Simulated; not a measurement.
# Relaxation around Ga on the Ge site in Ge₃N₄

Ga on the Ge site in Ge₃N₄, a crystal with space group P6₃/m: charge state +1, in a supercell of 56 atoms. The atoms were relaxed with PBEsol.

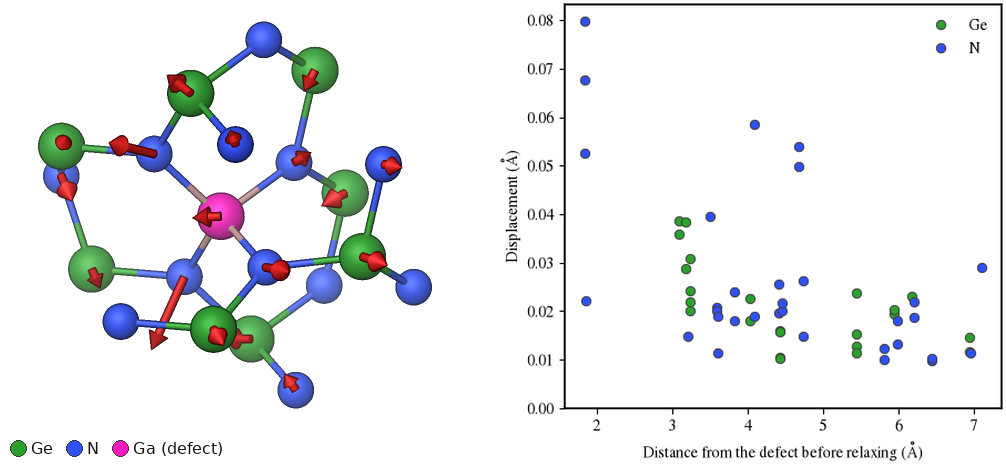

Left: the surroundings of the defect before relaxing, with arrows 19 times as long as the displacements. Right: how far each other atom moves.

The nearest neighbours of the Ga atom are four N. Their distance from it grows from 1.84 to 1.89 Å on average. The largest displacement of another atom is 0.08 Å; beyond 4.0 Å, half the shortest distance between a defect and its periodic image, no atom moves by more than 0.06 Å.

Cost of the run (relaxation of atoms, PBEsol, GaGe23N32, 56 atoms, charge +1, k-mesh 1×1×1, cutoff 420 eV): 86 s of wall time on 4 threads of Arm Neoverse V2, shared host.
